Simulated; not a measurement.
# Band structure of MgS

MgS (space group P6₃mc, No. 186), a = 3.985 Å and c = 6.359 Å. The plot shows bands taken from an r²SCAN calculation by the program (a plane-wave cutoff of 500 eV and 6 × 6 × 4 k-points). Dots are the computed points. Zero is the top of the valence band.

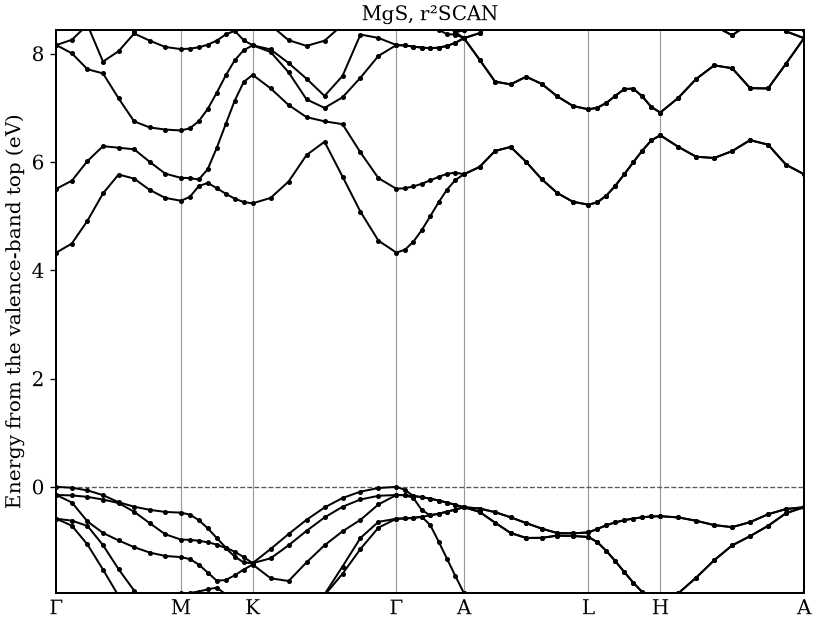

Both band edges lie at Γ on this path. The smallest gap on the path, 4.33 eV, is a vertical one to within 0.01 eV. This is not the usual form of MgS, which has the space group Fm3̄m.

```
point  highest filled (eV)  lowest empty (eV)  difference (eV)
    Γ                 0.00               4.33             4.33
    M                −0.48               5.28             5.76
    K                −1.41               5.24             6.64
    A                −0.38               5.77             6.15
    L                −0.84               5.21             6.05
    H                −0.54               6.49             7.04
```

Run times and hardware (r2SCAN, MgS, 4 atoms, k-mesh 6×6×4, cutoff 500 eV), all on 2 threads of Arm Neoverse V1, shared host:

| run | dense mesh | wall time |
| --- | --- | --- |
| SCF | – | 5.2 s |
| SCF, dense-mesh levels and bands, from a saved state | 15×15×8 | 30 s |
